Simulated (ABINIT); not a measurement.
# Band structure of CsCdF₃

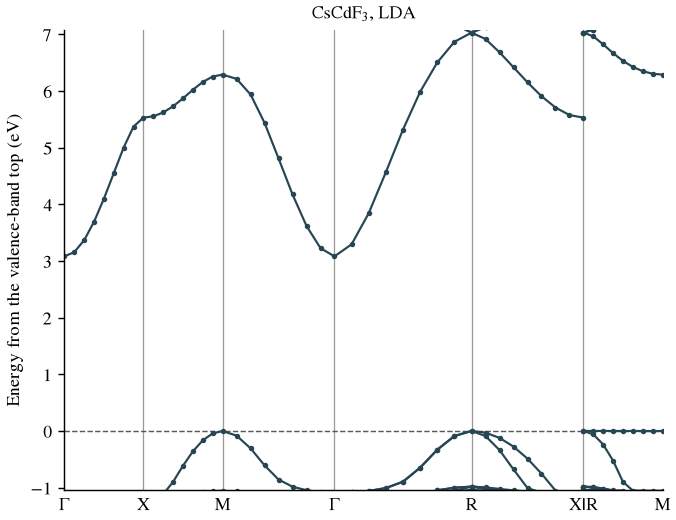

CsCdF₃, cubic, space group Pm3̄m (No. 221), with a = 4.487 Å. These bands were computed with LDA in ABINIT (a plane-wave cutoff of 1279 eV). Dots are the computed points. Zero is the top of the valence band.

Along this path the valence-band top lies at R and the conduction-band bottom at Γ. That makes an indirect gap of 3.08 eV. Vertical transitions start at 4.17 eV, at Γ. Another maximum, at M, lies only 2 meV lower. Gaps from LDA tend to fall short of measured ones, often by a third or more. The run leaves out spin–orbit coupling, which splits some of these bands by up to a few tenths of an eV.

| point | highest filled (eV) | lowest empty (eV) | difference (eV) |
| --- | --- | --- | --- |
| Γ | −1.09 | 3.08 | 4.17 |
| X | −1.12 | 5.53 | 6.65 |
| M | 0.00 | 6.29 | 6.29 |
| R | 0.00 | 7.03 | 7.03 |

Some of these levels lie outside the frame of the plot.

Measured cost of this study's runs, whether or not they are used above (ABINIT, LDA, CsCdF3, 5 atoms, cutoff 47 Ha), all on 4 MPI ranks of Arm Neoverse V2, shared host:

| run | k-mesh | wall time |
| --- | --- | --- |
| SCF | 6×6×6 | 80 s |
| bands | – | 2 min |

Each time is that of one step. Some steps read the files of earlier runs, which need not all be listed here.
